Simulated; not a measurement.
# C₂H₁₀BNO: a few dozen steps of dynamics

What does C₂H₁₀BNO do in its first 30 fs at constant energy, with the temperature set to 500 K?

Computed with an electronic-structure code, Gaussian basis. Level: BLYP/def2-SVP.

## (1) The relaxed structure

The structure was relaxed beforehand with PBE0-D4 in a triple-zeta def2 set.

SMILES `C[B-](C)([NH3+])O`, 15 atoms, charge 0, spin multiplicity 1.

Atoms are counted from 1 here; the program's logs count them from 0.

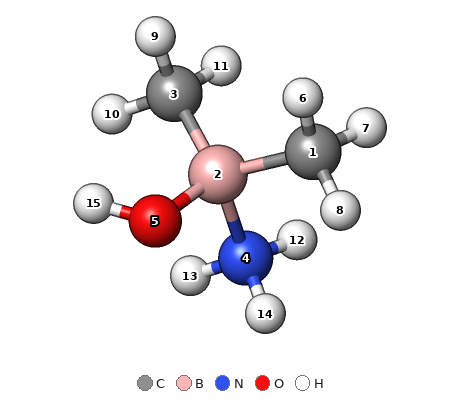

The geometry (carbon grey, boron pink, nitrogen blue, oxygen red, hydrogen white); atoms are numbered from 1 in the order of the file.

As a file:

```xyz
15

C    -1.53455    0.06900    0.48642
B    -0.06975    0.29169   -0.14047
C     1.13081    0.49270    0.91554
N     0.26961   -1.19658   -0.92499
O    -0.08703    1.22398   -1.24330
H    -1.84102    0.96920    1.02773
H    -1.59111   -0.76044    1.20196
H    -2.29764   -0.10137   -0.28314
H     0.98291    1.42188    1.47558
H     2.11954    0.56747    0.44042
H     1.19426   -0.30720    1.66242
H     0.18594   -1.99888   -0.30976
H     1.20287   -1.18334   -1.32353
H    -0.39647   -1.29265   -1.68515
H     0.70973    1.75375   -1.27034
```

## (2) Dynamics

in.yaml reads:

```yaml
crystal:
  periodic: [false, false, false]
  atoms:
    - {symbol: C, position_ang: [-1.534555, 0.069002, 0.486424]}
    - {symbol: B, position_ang: [-0.069745, 0.291687, -0.140471]}
    - {symbol: C, position_ang: [1.130812, 0.492696, 0.915542]}
    - {symbol: N, position_ang: [0.269606, -1.196583, -0.924987]}
    - {symbol: O, position_ang: [-0.087030, 1.223975, -1.243298]}
    - {symbol: H, position_ang: [-1.841016, 0.969200, 1.027726]}
    - {symbol: H, position_ang: [-1.591109, -0.760439, 1.201958]}
    - {symbol: H, position_ang: [-2.297643, -0.101374, -0.283145]}
    - {symbol: H, position_ang: [0.982907, 1.421878, 1.475583]}
    - {symbol: H, position_ang: [2.119544, 0.567475, 0.440421]}
    - {symbol: H, position_ang: [1.194258, -0.307199, 1.662422]}
    - {symbol: H, position_ang: [0.185939, -1.998882, -0.309755]}
    - {symbol: H, position_ang: [1.202874, -1.183337, -1.323531]}
    - {symbol: H, position_ang: [-0.396470, -1.292648, -1.685146]}
    - {symbol: H, position_ang: [0.709727, 1.753749, -1.270344]}
basis:
  gaussian: {orbitals: def2-SVP}
hamiltonian: {xc: {name: BLYP}}
md: {timestep: 1 fs, n_steps: 30, ensemble: nve, temperature: 500, initial_velocities: maxwell_boltzmann, seed: 249}
```

On the command line:

```sh
> dft run in.yaml --threads 4 --pin off --events-out ev --progress --plain --max-ram 10444MiB
```

What it wrote (excerpt; [...] marks lines left out):

```text
Functional definition: BLYP
  name "BLYP"
  cite "Becke, Phys. Rev. A 38, 3098 (1988) doi:10.1103/PhysRevA.38.3098"
  cite "Lee, Yang & Parr, Phys. Rev. B 37, 785 (1988) doi:10.1103/PhysRevB.37.785"
[...]
1365 factors; their error is unknown
[...]
mean field -6444.51903085 eV, -236.8317061319 hartree, gradient 1.4e-5 eV, S^2 0.000000; 0 other end points of the search recorded, 0 dependent functions left out
[...]
reference -6444.51936213 eV, -236.8317183061 hartree; 21, 21 occupied and 99, 99 virtual orbitals, 1365 factors
md step     0: t =     0.00 fs  T =   500.0 K  F+E_penalty+E_count = -6444.51903085 eV  E_kin = 0.840190 eV  conserved = -6443.67884086 eV  (30 SCF iters)
[...]
md step     7: t =     7.00 fs  T =   239.2 K  F+E_penalty+E_count = -6444.06819383 eV  E_kin = 0.401891 eV  conserved = -6443.66630242 eV  (30 SCF iters)
[...]
md step    14: t =    14.00 fs  T =   275.9 K  F+E_penalty+E_count = -6444.12990901 eV  E_kin = 0.463583 eV  conserved = -6443.66632603 eV  (30 SCF iters)
[...]
md step    21: t =    21.00 fs  T =   199.2 K  F+E_penalty+E_count = -6443.98553426 eV  E_kin = 0.334753 eV  conserved = -6443.65078113 eV  (31 SCF iters)
[...]
md step    28: t =    28.00 fs  T =   227.6 K  F+E_penalty+E_count = -6444.04754599 eV  E_kin = 0.382404 eV  conserved = -6443.66514164 eV  (31 SCF iters)
[...]
Total energy: -6444.11071929 eV, -236.8167009589 hartree
Atom 0 at    -1.548774     0.045343     0.587418 Å, force     0.281001    -1.317646    -1.186136 eV/Å
Atom 1 at    -0.125151     0.304047    -0.120009 Å, force     1.114033     0.289653    -0.380815 eV/Å
Atom 2 at     1.098601     0.550114     1.016018 Å, force    -0.156442    -0.716851    -1.730820 eV/Å
Atom 3 at     0.233369    -1.190863    -1.034904 Å, force    -2.432978    -0.667633     1.148213 eV/Å
Atom 4 at     0.014521     1.194265    -1.317918 Å, force     0.509312     0.286968     1.516798 eV/Å
Atom 5 at    -1.950136     0.929073     1.069893 Å, force    -0.064534     0.504818     0.821040 eV/Å
Atom 6 at    -1.386296    -0.847966     1.269513 Å, force    -0.521148     0.800435    -0.040352 eV/Å
Atom 7 at    -2.340931    -0.232792    -0.149129 Å, force    -0.004882    -0.137488     0.023690 eV/Å
Atom 8 at     0.921141     1.566028     1.352957 Å, force    -0.073712     0.705812     0.710136 eV/Å
Atom 9 at     2.083123     0.585895     0.499897 Å, force     0.230739     0.038518    -0.047095 eV/Å
Atom 10 at     1.245982    -0.148940     1.860843 Å, force    -0.355858     0.030697     0.166467 eV/Å
Atom 11 at     0.364816    -2.031178    -0.477510 Å, force     0.019097    -0.609229     0.553399 eV/Å
Atom 12 at     1.046525    -1.108857    -1.580760 Å, force     1.756037     0.529883    -1.356146 eV/Å
Atom 13 at    -0.570088    -1.412468    -1.672483 Å, force     0.551541     0.377624     0.293740 eV/Å
Atom 14 at     0.894024     1.626888    -1.145354 Å, force    -0.852207    -0.115561    -0.492117 eV/Å
Dipole moment:     0.350445    -0.799721    -0.320438 e Å
```

Run time: 34 s. Hardware: 4 threads of Arm Neoverse V2, shared host.

## (3) Frames and traces

One row in 2; energies are counted from the first frame:

```csv
time (fs),T (K),potential (meV),conserved (meV),C3–H10 (Å)
0.0,500,0.0,0.00,1.100
2.0,367,244.0,19.73,1.173
4.0,269,404.0,16.61,1.195
6.0,253,429.5,14.05,1.146
8.0,212,501.1,16.72,1.069
10.0,240,450.7,13.81,1.051
12.0,304,342.9,13.07,1.117
14.0,276,389.1,12.52,1.184
16.0,206,516.4,22.77,1.188
18.0,317,316.9,8.65,1.126
20.0,259,418.0,13.72,1.056
22.0,250,439.5,18.73,1.065
24.0,335,281.7,3.64,1.142
26.0,146,620.6,26.19,1.198
28.0,228,471.5,13.70,1.184
30.0,261,408.6,7.12,1.112
```

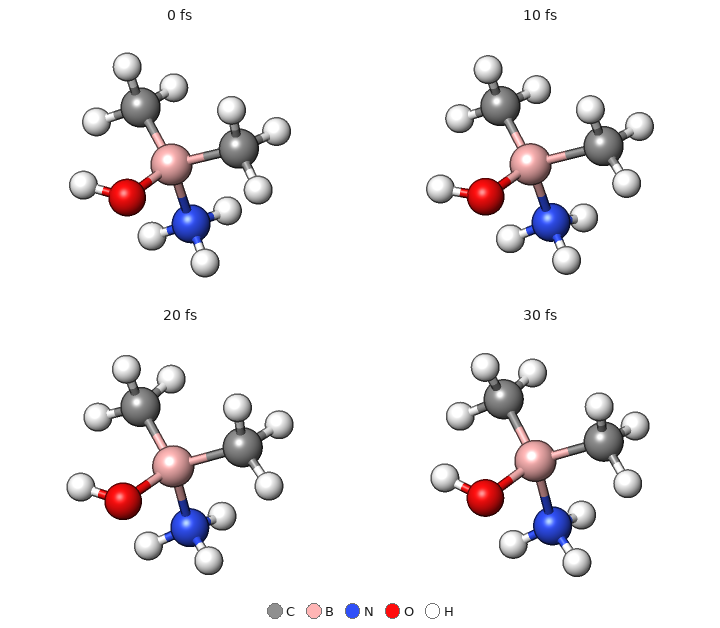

Four frames; sticks are those of the first frame.

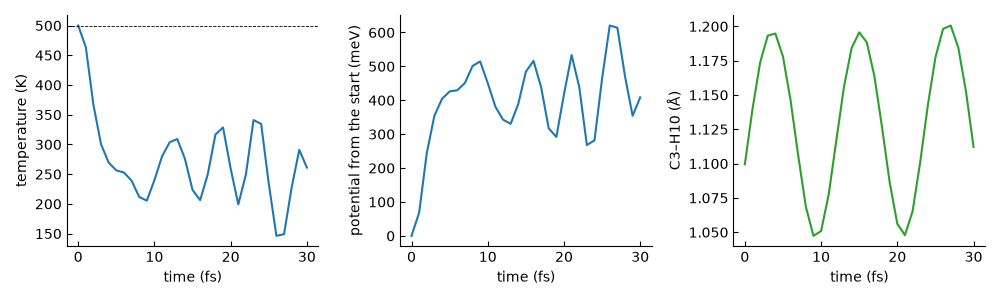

Temperature (the set value dashed), potential energy and the bond that swings most.

Positions (Å) and forces (eV/Å) at 30.0 fs:

```xyz
15

C    -1.549    0.045    0.587    0.281   -1.318   -1.186
B    -0.125    0.304   -0.120    1.114    0.290   -0.381
C     1.099    0.550    1.016   -0.156   -0.717   -1.731
N     0.233   -1.191   -1.035   -2.433   -0.668    1.148
O     0.015    1.194   -1.318    0.509    0.287    1.517
H    -1.950    0.929    1.070   -0.065    0.505    0.821
H    -1.386   -0.848    1.270   -0.521    0.800   -0.040
H    -2.341   -0.233   -0.149   -0.005   -0.137    0.024
H     0.921    1.566    1.353   -0.074    0.706    0.710
H     2.083    0.586    0.500    0.231    0.039   -0.047
H     1.246   -0.149    1.861   -0.356    0.031    0.166
H     0.365   -2.031   -0.478    0.019   -0.609    0.553
H     1.047   -1.109   -1.581    1.756    0.530   -1.356
H    -0.570   -1.412   -1.672    0.552    0.378    0.294
H     0.894    1.627   -1.145   -0.852   -0.116   -0.492
```

## (4) Results

| quantity | value |
| --- | --- |
| length | 30 steps of 1.0 fs |
| temperature, first and last frame | 500, 261 K |
| temperature, second half | mean 251 K, from 146 to 341 K |
| swing of the potential | 621 meV |
| largest change of the conserved energy | 28.06 meV |
| range of C3–H10 | 1.047 to 1.201 Å |

**Reading.** From 500 K at the start the temperature swings between 146 and 500 K: with 15 atoms it has no steady value yet; starting near a minimum, about half of the kinetic energy flows into the potential. The conserved energy moves by 28.06 meV, 4.5 % of the potential's swing. C3–H10 swings as far as any bond, by 0.15 Å; no bond breaks. A run of 30 fs gives no averages.
